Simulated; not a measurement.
# HO− with C₂H₃N: structure and interaction energy

How do HO− and C₂H₃N sit together, how strongly do they interact, and which methods get it right?

Program: an electronic-structure code, Gaussian basis. Level of theory: PBE0-D4 structure, single points in def2-TZVPPD. These are calculated values, not measurements.

Levels: PBE-D4, revPBE-D4, BLYP-D4, r2SCAN-D4, B97M-V, PBE0-D4, B3LYP-D4, HSE06-D4, wB97X-V, wB97M-V, B2PLYP, Hartree-Fock, MP2, CCSD, CCSD(T). The reference is CCSD(T) extrapolated to the basis limit.

Correlated methods freeze the cores. B3LYP uses VWN-RPA correlation. B2PLYP carries no dispersion term here.

176 further runs of the same task are left out: 176 set aside as unsound or not needed. Runs told in other sessions of the task aren't counted.

### Step 1. The starting structure

The pair, from a GFN2-xTB docking trial: 8 atoms, charge -1, spin multiplicity 1.

Atoms are counted from 1 here; the program's logs count them from 0.

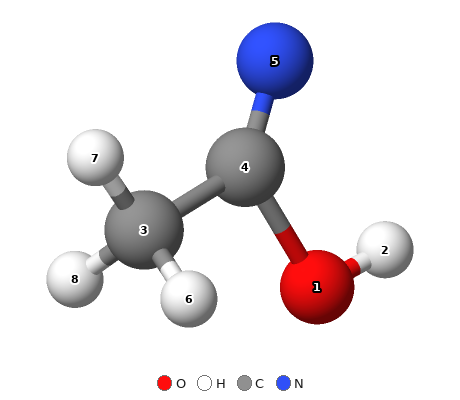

As it starts; oxygen red, hydrogen white, carbon grey, nitrogen blue; atoms are numbered from 1 in the order of the file.

As a file:

```
O    -0.12410   -0.08170   -1.55530
H     0.37430    0.42240   -2.20760
C    -0.32970   -0.39140    0.83100
C     0.40910    0.49010   -0.17680
N     1.19970    1.38020   -0.10950
H    -0.18810   -1.44270    0.57190
H     0.05580   -0.20660    1.83710
H    -1.39710   -0.17040    0.80910
```

Atoms 1 to 2 are fragment A (HO−), the rest fragment B (C₂H₃N).

### Step 2. A first relaxation in a small basis

Contents of pre/in.yaml:

```yaml
crystal:
  periodic: [false, false, false]
  atoms:
    - {symbol: O, position_ang: [-0.124100, -0.081700, -1.555300]}
    - {symbol: H, position_ang: [0.374300, 0.422400, -2.207600]}
    - {symbol: C, position_ang: [-0.329700, -0.391400, 0.831000]}
    - {symbol: C, position_ang: [0.409100, 0.490100, -0.176800]}
    - {symbol: N, position_ang: [1.199700, 1.380200, -0.109500]}
    - {symbol: H, position_ang: [-0.188100, -1.442700, 0.571900]}
    - {symbol: H, position_ang: [0.055800, -0.206600, 1.837100]}
    - {symbol: H, position_ang: [-1.397100, -0.170400, 0.809100]}
basis:
  gaussian: {orbitals: def2-SVPD}
total_charge: -1
hamiltonian: {xc: pbe, dispersion: d4}
relax: {f_tol: 0.03, max_steps: 250}
```

Started as:

```bash
$ dft run in.yaml --threads 4 --pin off --events-out ev --progress --plain --max-ram 9574MiB
```

Standard output, cut to the lines that bear on the results:

```text
Functional definition: PBE
  name "PBE"
  cite "Perdew, Burke & Ernzerhof, Phys. Rev. Lett. 77, 3865 (1996) doi:10.1103/PhysRevLett.77.3865"
  parent pbe
[...]
954 factors; their error is unknown
[...]
mean field -5665.21424955 eV, -208.1927836508 hartree, gradient 1.1e-5 eV, S^2 0.000000; 0 other end points of the search recorded, 0 dependent functions left out
[...]
reference -5665.21429077 eV, -208.1927851655 hartree; 16, 16 occupied and 99, 99 virtual orbitals, 954 factors
relax step   1: F+E_penalty+E_count = -5665.35028546 eV  Δ(F+E_penalty+E_count) = +0.000e0 eV  max|allowed force component| = 2.319e0 eV/Å  Δτ_max = 0.0000 Å  (30 SCF iters, accepted)
[...]
Atom 0 at    -0.160980    -0.061004    -1.565452 Å, force    -0.011453    -0.010392    -0.004940 eV/Å
Atom 1 at     0.356496     0.518370    -2.158689 Å, force     0.004259     0.004617     0.002110 eV/Å
Atom 2 at    -0.325645    -0.394449     0.819910 Å, force     0.006377     0.006630    -0.004141 eV/Å
Atom 3 at     0.415306     0.445345    -0.220139 Å, force    -0.004580    -0.004693     0.002500 eV/Å
Atom 4 at     1.269385     1.326399    -0.126170 Å, force    -0.001575    -0.003695     0.008841 eV/Å
Atom 5 at    -0.154546    -1.482564     0.662614 Å, force     0.002439     0.008800     0.000899 eV/Å
Atom 6 at     0.025709    -0.112575     1.828768 Å, force    -0.004087    -0.002703    -0.004598 eV/Å
Atom 7 at    -1.425825    -0.239622     0.759058 Å, force     0.008619     0.001437    -0.000671 eV/Å
Dipole moment:    -0.476167    -0.506262     0.178789 e Å
```

Run time: 7 s. Hardware: 4 threads of Arm Neoverse V1, shared host.

Along the way:

```
step  energy from step 1 (eV)  largest force component (eV/Å)
   1                   0.0000                          2.3193
   2                  -0.0850                          0.4964
   3                  -0.0925                          0.1961
   4                  -0.0966                          0.1091
   5                  -0.1000                          0.1166
   6                  -0.1005                          0.0851
   7                  -0.1012                          0.0115
```

Close pairs (by a distance rule), those that changed most:

```csv
bond,before (Å),after (Å),change (Å)
C4–N5,1.192,1.231,+0.038
O1–C4,1.585,1.549,-0.036
C3–H8,1.090,1.113,+0.022
C3–H6,1.092,1.113,+0.021
O1–H2,0.963,0.977,+0.014
C3–H7,1.093,1.105,+0.012
C3–C4,1.529,1.528,-0.001
```

### Step 3. Relaxation at PBE0-D4

Contents of relax/in.yaml:

```yaml
crystal:
  periodic: [false, false, false]
  atoms:
    - {symbol: O, position_ang: [-0.160980, -0.061004, -1.565452]}
    - {symbol: H, position_ang: [0.356496, 0.518370, -2.158689]}
    - {symbol: C, position_ang: [-0.325645, -0.394449, 0.819910]}
    - {symbol: C, position_ang: [0.415306, 0.445345, -0.220139]}
    - {symbol: N, position_ang: [1.269385, 1.326399, -0.126170]}
    - {symbol: H, position_ang: [-0.154546, -1.482564, 0.662614]}
    - {symbol: H, position_ang: [0.025709, -0.112575, 1.828768]}
    - {symbol: H, position_ang: [-1.425825, -0.239622, 0.759058]}
basis:
  gaussian: {orbitals: def2-TZVPD}
total_charge: -1
hamiltonian: {xc: pbe0, dispersion: d4}
relax: {f_tol: 0.005, max_steps: 200}
```

Started as:

```bash
$ dft run in.yaml --threads 4 --pin off --events-out ev --progress --plain --max-ram 9574MiB
```

Standard output, cut to the lines that bear on the results:

```text
Functional definition: PBE0
  name "PBE0"
  cite "Adamo & Barone, J. Chem. Phys. 110, 6158 (1999) doi:10.1063/1.478522"
[... 2 set-up lines as earlier in the session ...]
[...]
915 factors; their error is unknown
[...]
mean field -5671.36832699 eV, -208.4189418252 hartree, gradient 3.3e-5 eV, S^2 0.000000; 0 other end points of the search recorded, 0 dependent functions left out
[...]
Atom 4 at     1.253189     1.303417    -0.131965 Å, force     0.001562     0.000892     0.000038 eV/Å
Atom 5 at    -0.150661    -1.466850     0.662176 Å, force     0.000603     0.000259    -0.000332 eV/Å
Atom 6 at     0.024915    -0.105874     1.802130 Å, force    -0.000502    -0.000278     0.000214 eV/Å
Atom 7 at    -1.410623    -0.240842     0.751816 Å, force     0.000210    -0.000324     0.000209 eV/Å
Dipole moment:    -0.548179    -0.574026     0.115087 e Å
```

Wall time 14 s (4 threads of Arm Neoverse V1, shared host).

Relaxation path:

| step | energy from step 1 (eV) | largest force component (eV/Å) |
| --- | --- | --- |
| 1 | 0.0000 | 1.0367 |
| 2 | -0.0369 | 0.2402 |
| 3 | -0.0428 | 0.2225 |
| 4 | -0.0451 | 0.1306 |
| 5 | -0.0457 | 0.0403 |
| 6 | -0.0457 | 0.0679 |
| 7 | -0.0458 | 0.0016 |

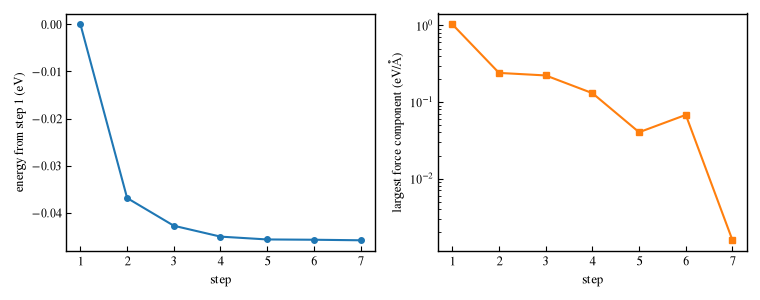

Energy and largest force along the relaxation.

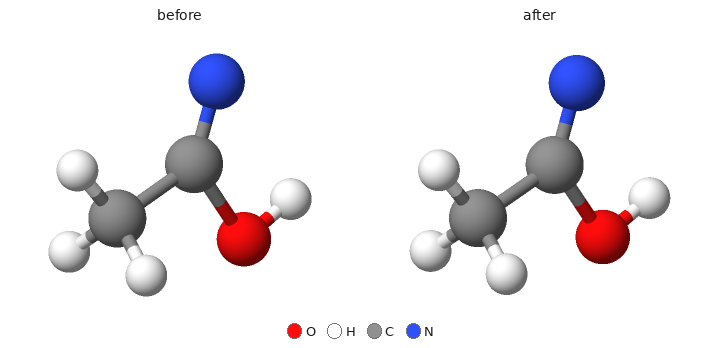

The geometry before (left) and after (right).

Close pairs (by a distance rule), those that changed most:

```
 bond  before (Å)  after (Å)  change (Å)
O1–C4       1.549      1.493      -0.056
C3–H8       1.113      1.097      -0.015
C3–H6       1.113      1.097      -0.015
C3–H7       1.105      1.090      -0.015
O1–H2       0.977      0.965      -0.012
C4–N5       1.231      1.219      -0.012
C3–C4       1.528      1.520      -0.008
```

The shortest distance between the fragments is O1–C4, 1.49 Å.

Counterpoise needs three runs a level at this geometry: the pair (ab), and each fragment in the basis of the whole pair, with ghost atoms in place of the other (a, b).

### Step 4. PBE-D4/def2-TZVPPD

Contents of ab/in.yaml:

```yaml
crystal:
  periodic: [false, false, false]
  atoms:
    - {symbol: O, position_ang: [-0.151154, -0.048112, -1.532706]}
    - {symbol: H, position_ang: [0.355034, 0.517918, -2.128604]}
    - {symbol: C, position_ang: [-0.325645, -0.393878, 0.811148]}
    - {symbol: C, position_ang: [0.404844, 0.434121, -0.234095]}
    - {symbol: N, position_ang: [1.253189, 1.303417, -0.131965]}
    - {symbol: H, position_ang: [-0.150661, -1.466850, 0.662176]}
    - {symbol: H, position_ang: [0.024915, -0.105874, 1.802130]}
    - {symbol: H, position_ang: [-1.410623, -0.240842, 0.751816]}
basis:
  gaussian: {orbitals: "def2-TZVPPD.json"}
total_charge: -1
hamiltonian: {xc: pbe, dispersion: d4}
```

Contents of a/in.yaml:

```yaml
crystal:
  periodic: [false, false, false]
  atoms:
    - {symbol: O, position_ang: [-0.151154, -0.048112, -1.532706]}
    - {symbol: H, position_ang: [0.355034, 0.517918, -2.128604]}
basis:
  gaussian:
    orbitals: "def2-TZVPPD.json"
    ghost_atoms:
      - {symbol: C, position_ang: [-0.325645, -0.393878, 0.811148]}
      - {symbol: C, position_ang: [0.404844, 0.434121, -0.234095]}
      - {symbol: N, position_ang: [1.253189, 1.303417, -0.131965]}
      - {symbol: H, position_ang: [-0.150661, -1.466850, 0.662176]}
      - {symbol: H, position_ang: [0.024915, -0.105874, 1.802130]}
      - {symbol: H, position_ang: [-1.410623, -0.240842, 0.751816]}
total_charge: -1
hamiltonian: {xc: pbe, dispersion: d4}
```

Contents of b/in.yaml:

```yaml
crystal:
  periodic: [false, false, false]
  atoms:
    - {symbol: C, position_ang: [-0.325645, -0.393878, 0.811148]}
    - {symbol: C, position_ang: [0.404844, 0.434121, -0.234095]}
    - {symbol: N, position_ang: [1.253189, 1.303417, -0.131965]}
    - {symbol: H, position_ang: [-0.150661, -1.466850, 0.662176]}
    - {symbol: H, position_ang: [0.024915, -0.105874, 1.802130]}
    - {symbol: H, position_ang: [-1.410623, -0.240842, 0.751816]}
basis:
  gaussian:
    orbitals: "def2-TZVPPD.json"
    ghost_atoms:
      - {symbol: O, position_ang: [-0.151154, -0.048112, -1.532706]}
      - {symbol: H, position_ang: [0.355034, 0.517918, -2.128604]}
hamiltonian: {xc: pbe, dispersion: d4}
```

The basis file named in the input lies beside it (Basis Set Exchange, JSON).

One command serves all of them, each in its own folder.

Started as:

```bash
$ dft run in.yaml --threads 4 --pin off --events-out ev --progress --plain --max-ram 9574MiB
```

Log of ab, cut to the lines that bear on the results:

```text
[... 4 set-up lines as earlier in the session ...]
[...]
947 factors; their error is unknown
[...]
mean field -5671.51162452 eV, -208.4242079125 hartree, gradient 5.5e-5 eV, S^2 0.000000; 0 other end points of the search recorded, 0 dependent functions left out
reference -5671.51167113 eV, -208.4242096252 hartree; 16, 16 occupied and 203, 203 virtual orbitals, 947 factors
Total energy: -5671.64861661 eV, -208.4292422790 hartree
```

Output in a, cut to the lines that bear on the results:

```text
[... 4 set-up lines as earlier in the session ...]
[...]
888 factors; their error is unknown
[...]
mean field -2061.49739509 eV, -75.7586319364 hartree, gradient 5.5e-5 eV, S^2 0.000000; 0 other end points of the search recorded, 0 dependent functions left out
reference -2061.49744373 eV, -75.7586337240 hartree; 5, 5 occupied and 214, 214 virtual orbitals, 888 factors
Total energy: -2061.50205850 eV, -75.7588033137 hartree
```

Output in b, cut to the lines that bear on the results:

```text
[... 4 set-up lines as earlier in the session ...]
[...]
938 factors; their error is unknown
[...]
mean field -3608.30954254 eV, -132.6029298882 hartree, gradient 1.6e-5 eV, S^2 0.000000; 0 other end points of the search recorded, 0 dependent functions left out
reference -3608.30958424 eV, -132.6029314209 hartree; 11, 11 occupied and 208, 208 virtual orbitals, 938 factors
Total energy: -3608.37465258 eV, -132.6053226380 hartree
```

Wall times: 1.4 s (ab), 1 s (a), 1.1 s (b) on 4 threads of Arm Neoverse V1, shared host.

Interaction energy, ab − a − b: -170.96 kJ/mol.

### Step 5. r2SCAN-D4/def2-TZVPPD

The same edit goes into each in.yaml of step 4 (ab, a, b):

```diff
-hamiltonian: {xc: pbe, dispersion: d4}
+hamiltonian: {xc: r2scan, dispersion: d4}
```

One command serves all of them, each in its own folder.

Started as:

```bash
$ dft run in.yaml --threads 4 --pin off --events-out ev --progress --plain --max-ram 9574MiB
```

Log of ab, cut to the lines that bear on the results:

```text
Functional definition: r2SCAN
  name "r2SCAN"
  cite "Furness, Kaplan, Ning, Perdew & Sun, J. Phys. Chem. Lett. 11, 8208 (2020) doi:10.1021/acs.jpclett.0c02405"
  cite "Furness, Kaplan, Ning, Perdew & Sun, J. Phys. Chem. Lett. 11, 9248 (2020) doi:10.1021/acs.jpclett.0c03077"
  parent r2scan
[...]
947 factors; their error is unknown
[...]
mean field -5674.92392220 eV, -208.5496075393 hartree, gradient 1.0e-5 eV, S^2 0.000000; 0 other end points of the search recorded, 0 dependent functions left out
reference -5674.92393824 eV, -208.5496081287 hartree; 16, 16 occupied and 203, 203 virtual orbitals, 947 factors
Total energy: -5674.95747465 eV, -208.5508405692 hartree
```

Output in a, cut to the lines that bear on the results:

```text
[... 5 set-up lines as earlier in the session ...]
[...]
888 factors; their error is unknown
[...]
mean field -2062.42976129 eV, -75.7928957624 hartree, gradient 3.4e-5 eV, S^2 0.000000; 0 other end points of the search recorded, 0 dependent functions left out
reference -2062.42977800 eV, -75.7928963762 hartree; 5, 5 occupied and 214, 214 virtual orbitals, 888 factors
Total energy: -2062.43087776 eV, -75.7929367919 hartree
```

Log of b, cut to the lines that bear on the results:

```text
[... 5 set-up lines as earlier in the session ...]
[...]
938 factors; their error is unknown
[...]
mean field -3610.60672545 eV, -132.6873498033 hartree, gradient 1.5e-5 eV, S^2 0.000000; 0 other end points of the search recorded, 0 dependent functions left out
reference -3610.60673786 eV, -132.6873502590 hartree; 11, 11 occupied and 208, 208 virtual orbitals, 938 factors
Total energy: -3610.62218915 eV, -132.6879180835 hartree
```

Wall times: 2.7 s (ab), 2 s (a), 2 s (b) on 4 threads of Arm Neoverse V1, shared host.

E(ab) − E(a) − E(b) = -183.75 kJ/mol.

### Step 6. PBE0-D4/def2-TZVPPD

Edit ab/in.yaml of step 5 so:

```diff
@@ -14,2 +14,3 @@
 total_charge: -1
-hamiltonian: {xc: r2scan, dispersion: d4}
+hamiltonian: {xc: pbe0, dispersion: d4}
+output: {orbitals: {seedname: orbitals}}
```

Edit a/in.yaml of step 5 so:

```diff
@@ -16,2 +16,2 @@
 total_charge: -1
-hamiltonian: {xc: r2scan, dispersion: d4}
+hamiltonian: {xc: pbe0, dispersion: d4}
```

Edit b/in.yaml of step 5 so:

```diff
@@ -15,2 +15,2 @@
       - {symbol: H, position_ang: [0.355034, 0.517918, -2.128604]}
-hamiltonian: {xc: r2scan, dispersion: d4}
+hamiltonian: {xc: pbe0, dispersion: d4}
```

The same command starts each run, in its folder.

Started as:

```bash
$ dft run in.yaml --threads 4 --pin off --events-out ev --progress --plain --max-ram 9574MiB
```

ab printed, cut to the lines that bear on the results:

```text
[... 5 set-up lines as earlier in the session ...]
[...]
947 factors; their error is unknown
[...]
mean field -5671.47126365 eV, -208.4227246777 hartree, gradient 5.2e-5 eV, S^2 0.000000; 0 other end points of the search recorded, 0 dependent functions left out
reference -5671.47130014 eV, -208.4227260189 hartree; 16, 16 occupied and 203, 203 virtual orbitals, 947 factors
Total energy: -5671.58427414 eV, -208.4268777366 hartree
```

Log of a, cut to the lines that bear on the results:

```text
[... 5 set-up lines as earlier in the session ...]
[...]
888 factors; their error is unknown
[...]
mean field -2061.21350355 eV, -75.7481991149 hartree, gradient 1.7e-5 eV, S^2 0.000000; 0 other end points of the search recorded, 0 dependent functions left out
reference -2061.21354111 eV, -75.7482004952 hartree; 5, 5 occupied and 214, 214 virtual orbitals, 888 factors
Total energy: -2061.21723623 eV, -75.7483362881 hartree
```

Log of b, cut to the lines that bear on the results:

```text
[... 5 set-up lines as earlier in the session ...]
[...]
938 factors; their error is unknown
[...]
mean field -3608.31766640 eV, -132.6032284348 hartree, gradient 3.0e-5 eV, S^2 0.000000; 0 other end points of the search recorded, 0 dependent functions left out
reference -3608.31769647 eV, -132.6032295399 hartree; 11, 11 occupied and 208, 208 virtual orbitals, 938 factors
Total energy: -3608.37112415 eV, -132.6051929706 hartree
```

Wall times: 1.6 s (ab), 1.2 s (a), 1.4 s (b) on 4 threads of Arm Neoverse V1, shared host.

E(ab) − E(a) − E(b) = -192.58 kJ/mol.

Fields of ab:

Orbitals, density, ELF and potential are computed afterwards from the orbital file.

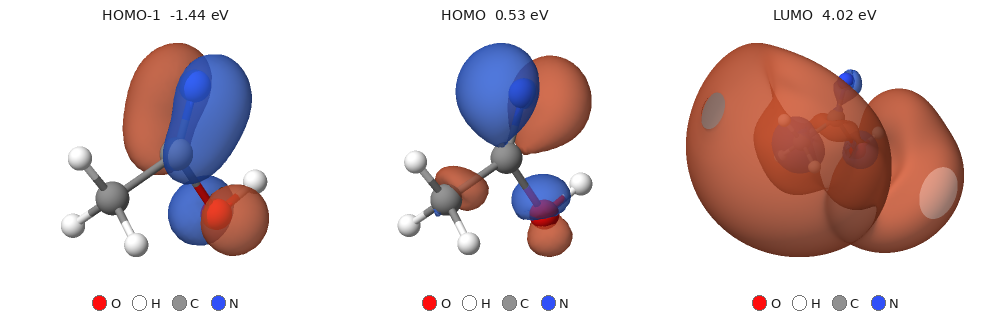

PBE0-D4/def2-TZVPPD orbitals near the gap, drawn at the value that encloses 70 % of each; the two colours are the two signs. The LUMO is diffuse and is cut off by the edge of the grid.

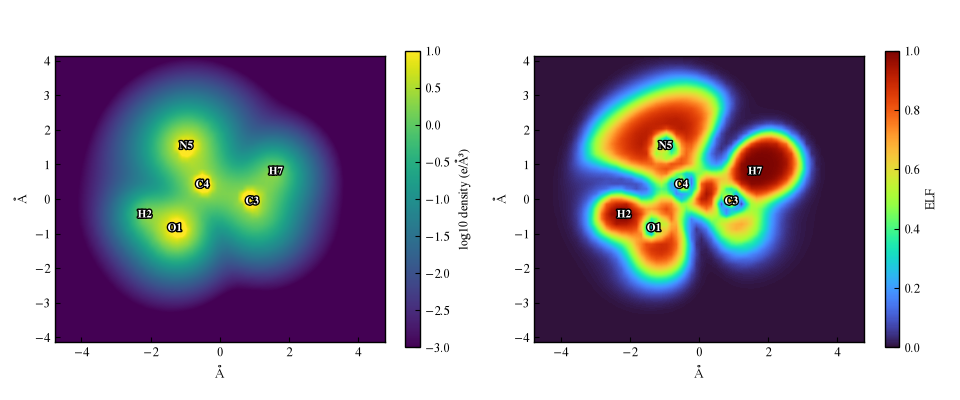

Density (left) and ELF (right) in a plane through or near 6 of the atoms.

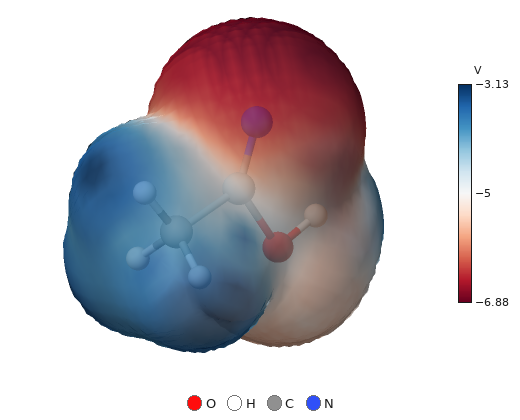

Electrostatic potential on the surface of density 0.002 e/bohr³; red is low, blue high. It runs from -6.88 V near N5 to -3.13 V near H6.

### Step 7. B3LYP-D4/def2-TZVPPD

Edit ab/in.yaml of step 6 so:

```diff
@@ -14,3 +14,2 @@
 total_charge: -1
-hamiltonian: {xc: pbe0, dispersion: d4}
-output: {orbitals: {seedname: orbitals}}
+hamiltonian: {xc: {name: B3LYP}, dispersion: d4}
```

Edit a/in.yaml of step 6 so:

```diff
@@ -16,2 +16,2 @@
 total_charge: -1
-hamiltonian: {xc: pbe0, dispersion: d4}
+hamiltonian: {xc: {name: B3LYP}, dispersion: d4}
```

Edit b/in.yaml of step 6 so:

```diff
@@ -15,2 +15,2 @@
       - {symbol: H, position_ang: [0.355034, 0.517918, -2.128604]}
-hamiltonian: {xc: pbe0, dispersion: d4}
+hamiltonian: {xc: {name: B3LYP}, dispersion: d4}
```

Each run has its own folder and the same command.

Started as:

```bash
$ dft run in.yaml --threads 4 --pin off --events-out ev --progress --plain --max-ram 9574MiB
```

Output in ab, cut to the lines that bear on the results:

```text
Functional definition: B3LYP
  name "B3LYP"
  cite "Stephens, Devlin, Chabalowski & Frisch, J. Phys. Chem. 98, 11623 (1994) doi:10.1021/j100096a001"
  cite "Becke, Phys. Rev. A 38, 3098 (1988) doi:10.1103/PhysRevA.38.3098"
  cite "Lee, Yang & Parr, Phys. Rev. B 37, 785 (1988) doi:10.1103/PhysRevB.37.785"
  cite "Vosko, Wilk & Nusair, Can. J. Phys. 58, 1200 (1980) doi:10.1139/p80-159"
[...]
947 factors; their error is unknown
[...]
mean field -5678.27367298 eV, -208.6727086099 hartree, gradient 4.7e-5 eV, S^2 0.000000; 0 other end points of the search recorded, 0 dependent functions left out
reference -5678.27393306 eV, -208.6727181677 hartree; 16, 16 occupied and 203, 203 virtual orbitals, 947 factors
Total energy: -5678.49284238 eV, -208.6807629369 hartree
```

Output in a, cut to the lines that bear on the results:

```text
[... 6 set-up lines as earlier in the session ...]
[...]
888 factors; their error is unknown
[...]
mean field -2063.71031646 eV, -75.8399552968 hartree, gradient 7.3e-5 eV, S^2 0.000000; 0 other end points of the search recorded, 0 dependent functions left out
reference -2063.71056706 eV, -75.8399645060 hartree; 5, 5 occupied and 214, 214 virtual orbitals, 888 factors
Total energy: -2063.71789118 eV, -75.8402336627 hartree
```

Log of b, cut to the lines that bear on the results:

```text
[... 6 set-up lines as earlier in the session ...]
[...]
938 factors; their error is unknown
[...]
mean field -3612.95863080 eV, -132.7737807307 hartree, gradient 3.9e-5 eV, S^2 0.000000; 0 other end points of the search recorded, 0 dependent functions left out
reference -3612.95886567 eV, -132.7737893618 hartree; 11, 11 occupied and 208, 208 virtual orbitals, 938 factors
Total energy: -3613.06348380 eV, -132.7776340072 hartree
```

Wall times: 2 s (ab), 1.4 s (a), 1.6 s (b) on 4 threads of Arm Neoverse V1, shared host.

E(ab) − E(a) − E(b) = -165.13 kJ/mol.

(Continued in part 2 of 4.)
